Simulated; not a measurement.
# Bands of MgSe along high-symmetry lines by PBEsol, RPBE and r²SCAN

MgSe in the cubic space group Fm3̄m; a = 5.451 Å. The same cell and path were run with PBEsol, RPBE and r²SCAN. Each set has its zero at its own valence-band top.

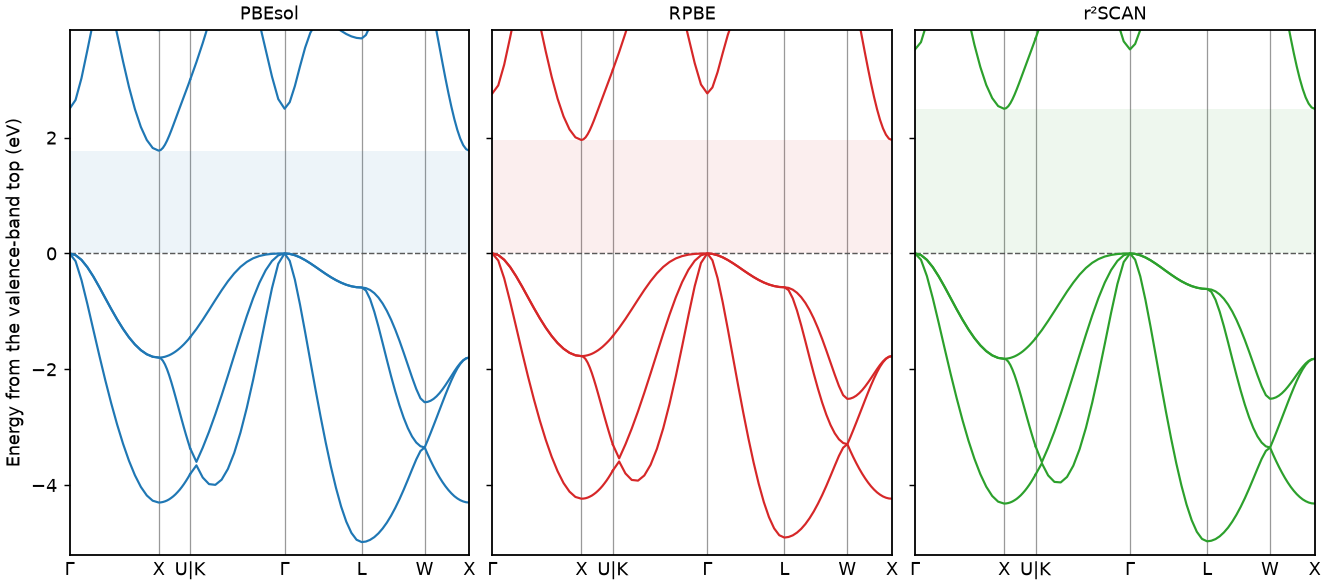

| functional | gap on the path (eV) | smallest vertical gap (eV) | valence top | conduction bottom |
| --- | --- | --- | --- | --- |
| PBEsol | 1.77 | 2.50 | Γ | X |
| RPBE | 1.96 | 2.76 | Γ | X |
| r²SCAN | 2.50 | 3.52 | Γ | X |

r²SCAN gives the widest gap on this path, 2.50 eV, and PBEsol the narrowest, 1.77 eV: 0.73 eV apart. Both band edges stay at the same points. The run leaves out spin–orbit coupling, which splits some of these bands by up to a few tenths of an eV.

Values given without a source come from calculations.

Run times and hardware (SCF, bands and DOS, MgSe, 2 atoms, k-mesh 10×10×10, dense mesh 16×16×16), all on 2 threads of Arm Neoverse V1, shared host:

| level | cutoff | wall time |
| --- | --- | --- |
| PBEsol | 420 eV | 4.6 s |
| RPBE | 420 eV | 4.6 s |
| r2SCAN | 500 eV | 8.4 s |
